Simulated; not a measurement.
# NbRu: how the settings move a relaxation

Aim: see which settings change the result for NbRu, by how much, and at what cost.

Computed with an electronic-structure code (reference: DFT, r2SCAN, PAW with the program's default frozen-core files, scalar-relativistic; relaxation of cell and atoms, unless a step's input says otherwise).

## 1. The structure to begin with

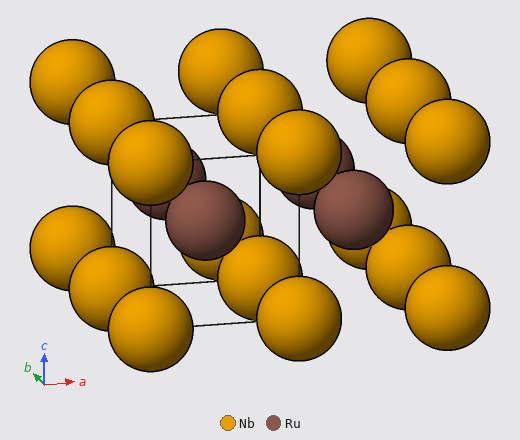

The starting structure, seen slightly off an axis (niobium amber, ruthenium brown). 2×2×1 cells are drawn. Atoms on the faces are drawn again on the opposite ones.

Structure file:

```cif
data_structure
_symmetry_space_group_name_H-M 'P 1'
_symmetry_Int_Tables_number 1
_cell_length_a 3.0000
_cell_length_b 3.0000
_cell_length_c 3.3800
_cell_angle_alpha 90.000
_cell_angle_beta 90.000
_cell_angle_gamma 90.000
_cell_volume 30.42
loop_
_atom_site_label
_atom_site_type_symbol
_atom_site_fract_x
_atom_site_fract_y
_atom_site_fract_z
_atom_site_occupancy
Nb1 Nb 0.00000 0.00000 0.00000 1
Ru1 Ru 0.50000 0.50000 0.50000 1
```

## 2. Reference

The input, input.yaml:

```yaml
crystal:
  lattice:
    - [3.0, 0.0, 0.0]
    - [0.0, 3.0, 0.0]
    - [0.0, 0.0, 3.38]
  atoms:
    - { symbol: Nb, position: [0.0, 0.0, 0.0] }
    - { symbol: Ru, position: [0.5, 0.5, 0.5] }
kpoints:
  mp_grid: { grid: [10, 10, 10] }
scf:
  occupations: { method: fermi_dirac, width: 0.1 }
hamiltonian:
  xc: r2scan
  pseudopotentials: { kind: paw }
relax:
  f_tol: 0.002
  max_steps: 80
  cell: {}
output:
  forces: true
  stress: true
```

The run is started by

```
> dft run input.yaml --threads 1 --pin off --max-ram 3072MiB --backend cpu --events-out ev --progress --plain --runs-dir out
```

From the output:

```text
[...]
Basis set: ecut = 500 eV, 805 PW (Γ), exchange–correlation on 96×96×100 points (64 copies of the dense FFT grid, shifted against one another)
[...]
k-points: 126 of 1000
[...]
SCF iter   1: F=—  HF=-10454.811675 eV  |F-HF|=—  |Δ(HF+E_count)|=         —  Δρ=1.76e-2  dr2=1.78e-1  dr2_τ=3.28e-2  ethr=1.77e-3  ⟨swp⟩=4.9  Hψ=10369  notcnv=0
preconditioner: auto → none  [metal: Δε(μ)=0.017 eV  Ē_g=5.664 eV  σ=0.100 eV  W_gap=0.04  n_scr=6 (ndim 8)  ℏωp=24.3 eV  f_vac=0.000  D(μ)=2.03/eV (n_scr^D=18)  sad-step TF]
SCF iter   2: F=—  HF=-10454.795805 eV  |F-HF|=—  |Δ(HF+E_count)|=   1.59e-2  Δρ=1.02e-2  dr2=2.74e-2  dr2_τ=1.45e-2  ethr=6.15e-4  ⟨swp⟩=2.0  Hψ=3762  notcnv=0
[...]
relax step   1: F+E_penalty+E_count = -10454.79452258 eV  Δ(F+E_penalty+E_count) = +0.000e0 eV  max|allowed force component| = 1.578e-29 eV/Å  Δτ_max = 0.0000 Å  P = +9.957 GPa  Ω = 30.420 Å³  (7 SCF iters, dr2 threshold 1.00e-7 eV, accepted)
[...]
Basis set: ecut = 500 eV, 865 PW (Γ), exchange–correlation on 96×96×100 points (64 copies of the dense FFT grid, shifted against one another)
[...]
relax step   2: F+E_penalty+E_count = -10454.72538096 eV  Δ(F+E_penalty+E_count) = +6.914e-2 eV  max|allowed force component| = 1.175e-28 eV/Å  Δτ_max = 0.0000 Å  P = -14.245 GPa  Ω = 33.715 Å³  energy of the carried Pulay correction = -2.049e-3 eV  (10 SCF it
[...]
Basis set: ecut = 500 eV, 813 PW (Γ), exchange–correlation on 96×96×100 points (64 copies of the dense FFT grid, shifted against one another)
[...]
relax step   3: F+E_penalty+E_count = -10454.82963536 eV  Δ(F+E_penalty+E_count) = -3.511e-2 eV  max|allowed force component| = 2.209e-29 eV/Å  Δτ_max = 0.0000 Å  P = -1.021 GPa  Ω = 31.696 Å³  energy of the carried Pulay correction = -8.166e-4 eV  (11 SCF ite
[...]
relax step   4: F+E_penalty+E_count = -10454.83016193 eV  Δ(F+E_penalty+E_count) = -5.266e-4 eV  max|allowed force component| = 1.211e-28 eV/Å  Δτ_max = 0.0000 Å  P = -0.061 GPa  Ω = 31.573 Å³  energy of the carried Pulay correction = -7.398e-4 eV  (8 SCF iter
[...]
relax step   5: F+E_penalty+E_count = -10454.83016846 eV  Δ(F+E_penalty+E_count) = -6.526e-6 eV  max|allowed force component| = 8.677e-30 eV/Å  Δτ_max = 0.0000 Å  P = +0.001 GPa  Ω = 31.566 Å³  energy of the carried Pulay correction = -7.349e-4 eV  (4 SCF iter
[...]
SCF iter   6: F=—  HF=-10454.830963 eV  |F-HF|=—  |Δ(HF+E_count)|=   5.88e-9  Δρ=4.52e-7  dr2=3.88e-11  dr2_τ=1.40e-11  ethr=4.41e-12  ⟨swp⟩=2.0  Hψ=4004  notcnv=0
SCF iter   7: F=-10454.830963 eV  HF=-10454.830963 eV  |F-HF|=3.64e-12  |Δ(HF+E_count)|=  4.00e-11  Δρ=9.38e-8  dr2=2.25e-12  dr2_τ=4.48e-13  ethr=1.00e-12  ⟨swp⟩=5.6  Hψ=10512  notcnv=0
[...]
relax step   6: F+E_penalty+E_count = -10454.83096301 eV  Δ(F+E_penalty+E_count) = -7.946e-4 eV  max|allowed force component| = 3.747e-30 eV/Å  Δτ_max = 0.0000 Å  P = +0.017 GPa  Ω = 31.566 Å³  stress off target by 1.84e-2 GPa  SCF on the basis re-selected at 
[...]
SCF converged after 7 iterations
Free energy (F): -10454.830963 eV
[...]
E sigma→0 (E₀):  -10454.795070 eV
[...]
Fermi energy:    20.825325 eV
[...]
  P = ⅓ Tr σ = 0.0167 GPa (0.167 kbar)
--- Relaxed structure (5 steps of the walk, 4 accepted, 1 SCFs on fresh bases) ---
[...]
```

Run time: 45 s. Hardware: 1 thread of Arm Neoverse V2, shared host; peak memory 0.44 GiB.

## 3. Changing settings: mixing.algorithm broyden, mixing.beta 0.3, mixing.ndim 2

Edit input.yaml of step 2 so:

```diff
@@ -12,2 +12,3 @@
   occupations: { method: fermi_dirac, width: 0.1 }
+  mixing: { algorithm: broyden, beta: 0.3, ndim: 2 }
 hamiltonian:
```

The run is started by

```
> dft run input.yaml --threads 1 --pin off --max-ram 3072MiB --backend cpu --events-out ev --progress --plain --runs-dir out
```

The program printed, shortened:

```text
[...]
Pseudopotentials: kind: paw
Pseudopotential: Nb, paw, valence charge 13, recommended cutoff 500 eV (meta_gga), Nb.paw
Pseudopotential: Ru, paw, valence charge 16, recommended cutoff 500 eV (meta_gga), Ru.paw
Functional definition: r2SCAN
[...]
Crystal: 2 atoms, lattice volume = 30.420 Å³
Basis set: ecut = 500 eV, 805 PW (Γ), exchange–correlation on 96×96×100 points (64 copies of the dense FFT grid, shifted against one another)
Bands: 19, of which v1, the nominal top of the filled ones, is band 15 counted from 1 (14 counted from 0)
Symmetry: 16 space group operations
Space group: P4/mmm (ITA 123), of the structure as read, at distance tolerance 3.1e-5 Å
k-points: 126 of 1000
[...]
SCF iter   1: F=—  HF=-10454.811675 eV  |F-HF|=—  |Δ(HF+E_count)|=         —  Δρ=1.76e-2  dr2=1.78e-1  dr2_τ=3.28e-2  ethr=1.77e-3  ⟨swp⟩=4.9  Hψ=10369  notcnv=0
[...]
relax step   1: F+E_penalty+E_count = -10454.79452258 eV  Δ(F+E_penalty+E_count) = +0.000e0 eV  max|allowed force component| = 3.353e-30 eV/Å  Δτ_max = 0.0000 Å  P = +9.958 GPa  Ω = 30.420 Å³  (10 SCF iters, dr2 threshold 1.00e-7 eV, accepted)
[...]
relax step   5: F+E_penalty+E_count = -10454.83016835 eV  Δ(F+E_penalty+E_count) = -6.443e-6 eV  max|allowed force component| = 2.158e-28 eV/Å  Δτ_max = 0.0000 Å  P = -0.001 GPa  Ω = 31.566 Å³  energy of the carried Pulay correction = -7.350e-4 eV  (5 SCF iters, dr2 threshold 1.09e-8 eV, accepted)
[...]
relax step   6: F+E_penalty+E_count = -10454.83096332 eV  Δ(F+E_penalty+E_count) = -7.950e-4 eV  max|allowed force component| = 2.472e-28 eV/Å  Δτ_max = 0.0000 Å  P = +0.015 GPa  Ω = 31.566 Å³  stress off target by 1.62e-2 GPa  SCF on the basis re-selected at this cell (its energy is not [...]
SCF converged after 10 iterations
Stability not checked: this state was not tested for a lower state beside it, because the mixer in use, unlike msr1, does not test its closes by its own steps (another_mixer; see scf.mixing.algorithm and scf.lower_state_search)
Free energy (F): -10454.830963 eV
[...]
E sigma→0 (E₀):  -10454.795070 eV
Entropy (-TS):   -0.071787 eV (-35.894 meV/atom)
Fermi energy:    20.825248 eV
[...]
--- Forces (eV/Å), atoms counted from 1 ---
  atom   1  Nb     0.00000000     0.00000000     0.00000000
  atom   2  Ru    -0.00000000     0.00000000     0.00000000
[...]
--- Stress (GPa, compression-positive) ---
        0.016215      -0.000000       0.000000
       -0.000000       0.016215      -0.000000
        0.000000      -0.000000       0.013224
  P = ⅓ Tr σ = 0.0152 GPa (0.152 kbar)
--- Relaxed structure (5 steps of the walk, 4 accepted, 1 SCFs on fresh bases) ---
  F+E_penalty+E_count = -10454.83096332 eV   max|allowed force component| = 2.472e-28 eV/Å   (the final SCF, on the basis selected at the relaxed cell)
  cell:  # Å, volume = 31.5658 Å³
    - [3.0516138595091173, 8.328903894703926e-34, 0.0]
    - [7.403470128625711e-34, 3.0516138595091173, 0.0]
    - [0.0, 0.0, 3.3896754499333874]
  atoms:
    - { symbol: Nb, position: [1.410593220986745e-37, -1.7632415262334313e-38, 0.0] }
    - { symbol: Ru, position: [0.5, 0.5, 0.5000000000000001] }
```

Run time: 55 s. Hardware: 1 thread of Arm Neoverse V2, shared host; peak memory 0.43 GiB.

With the changed mixing the energy agrees within 0.5 meV/atom. Cost: 55 SCF cycles against 47.

## 4. Comparison

| run | ending | energy change | pressure (GPa) | gap (eV) | force (eV/Å) | cycles | time |
| --- | --- | --- | --- | --- | --- | --- | --- |
| reference | converged | 0 | 0.0 | 0.00 | 0.00 | 47 | 45 s |
| 1: mixing.algorithm broyden, mixing.beta 0.3, mixing.ndim 2 | converged | 0.0 meV/atom | 0.0 | 0.00 | 0.00 | 55 | 55 s |

**Reading.** Same state: the changed mixing leaves the energy within 0.5 meV/atom. Cost: 55 SCF cycles against 47.
